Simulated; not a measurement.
# Band structure of InSe

Two layers of InSe, with a = 4.086 Å in the plane. The bands below were calculated with the PBE functional and spin–orbit coupling (a plane-wave cutoff of 420 eV and 12 × 12 × 1 k-points). Dots are the computed points. Zero is the top of the valence band.

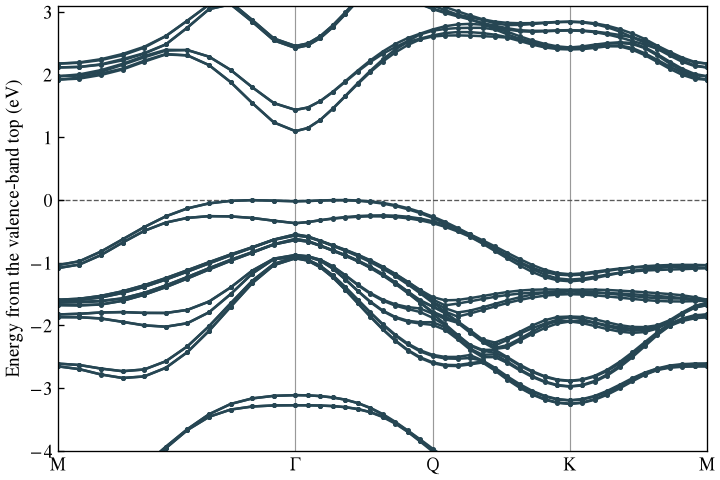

**Where on the path is the highest filled state?** Between Γ and Q (about 36 % of the way from Γ). Another maximum, between Γ and M (about 18 % of the way from Γ), lies only 2 meV lower.

**Where is the bottom of the conduction band?** At Γ.

**Is the gap on this path direct, and how large is it?** Indirect, 1.10 eV; the smallest vertical gap is 1.12 eV.

PBE as a rule gives too small a gap, so the measured one is probably larger.

Measured cost: 8.4 min on 4 threads of Arm Neoverse V1, shared host (SCF, fields at the nuclei and bands, PBE, spin-orbit, InSe, 8 atoms, k-mesh 12×12×1, cutoff 420 eV).
